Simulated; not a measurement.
## Electronic structure of BaMn₂Sb₂ in real space

Input

```
crystal:
  lattice:
    - [-2.265153, 2.265153, 6.471912]
    - [2.265153, -2.265153, 6.471912]
    - [2.265153, 2.265153, -6.471912]
  atoms:
    - { symbol: Ba, position: [0.0, 0.0, 0.0] }
    - { symbol: Sb, position: [0.363767, 0.363767, 0.0] }
    - { symbol: Sb, position: [0.636233, 0.636233, 0.0] }
    - { symbol: Mn, position: [0.25, 0.75, 0.5], spin: 4.0 }
    - { symbol: Mn, position: [0.75, 0.25, 0.5], spin: 4.0 }
hamiltonian:
  xc: rpbe
  pseudopotentials: { kind: paw }
magnetization:
  spin_polarized: true
kpoints:
  mp_grid: { grid: [8, 8, 8] }
scf:
  occupations: { method: fermi_dirac, width: 0.05 }
output:
  forces: true
  stress: true
  write_density: true
  write_potential: true
  elf: true
  volumetric_format: npy
relax:
  f_tol: 0.01
  max_steps: 40
  cell: { stress_tol: 0.05 }
```

Run with:

```sh
dft run input.yaml --threads 2 --pin off --max-ram 5632MiB --backend cpu --events-out ev --progress --plain --runs-dir out
```

Below, planes, directions and counts refer to the conventional cell (a = 4.57 Å, b = 4.57 Å, c = 13.60 Å, α = 90.00°, β = 90.00°, γ = 90.00°).

The fields are those of the relaxed geometry.

Space group I4/mmm; a structure from a database of computed crystals, not necessarily the ambient phase; the SCF solution may not be the lowest one; the program warned that another magnetic order may lie lower; spin-polarised.

The calculation used an electronic-structure code Kohn-Sham DFT of a periodic cell, RPBE, built-in PAW.

The density is the valence pseudo-density of a PAW calculation; it isn't the true density close to the nuclei.

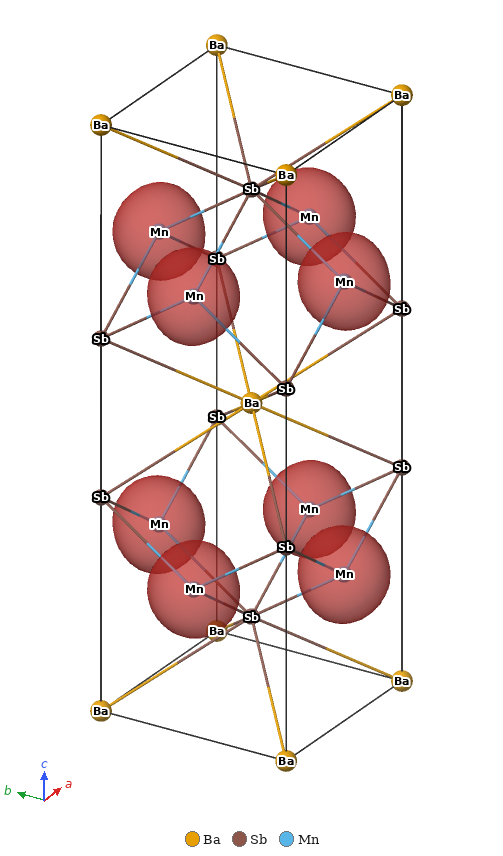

Figure 1. Isosurface of the spin density at +0.15 e/Å³ (red), seen at an oblique angle. Sticks mark near contacts.

### Which atoms carry the moments, and with what signs?

The spin density sits on Mn: +3.9 μB (×4) in one cell of 10 atoms, with smaller moments on Ba (up to +0.06 μB) and Sb (up to −0.05 μB): parallel moments (a ferromagnetic arrangement) in this solution. The cell of the calculation (5 atoms) carries 8.3 μB of net spin moment.

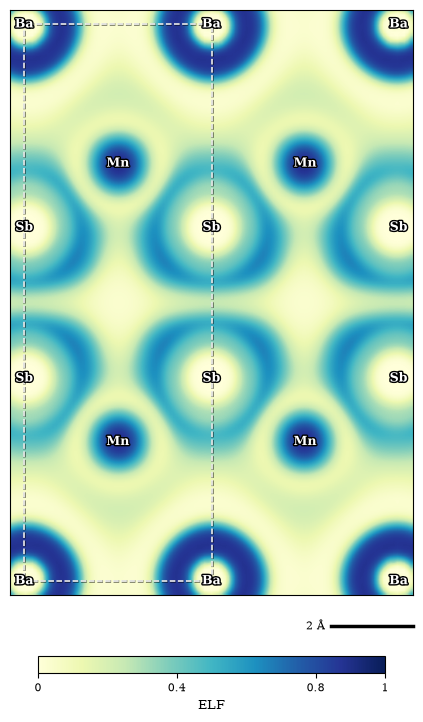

Figure 2. ELF on the (100) plane of the conventional cell.

### Read the bonding off the picture.

The plane passes through Ba, Sb and Mn nuclei. Mn–Sb (2.76 Å): the ELF reaches about 0.55 near the midpoint. The features right at Ba and Mn lie inside the PAW spheres, where the map follows smoothed inner orbitals and isn't to be read closely.

Run time: the RPBE cell relaxation behind this (5 atoms in its input) needed 6.1 min of wall time on 2 threads of Intel Xeon at 2.5 GHz (Skylake/Cascade Lake), with a peak memory of 0.98 GiB. The host was shared, so the time is rough. The program was a development build.
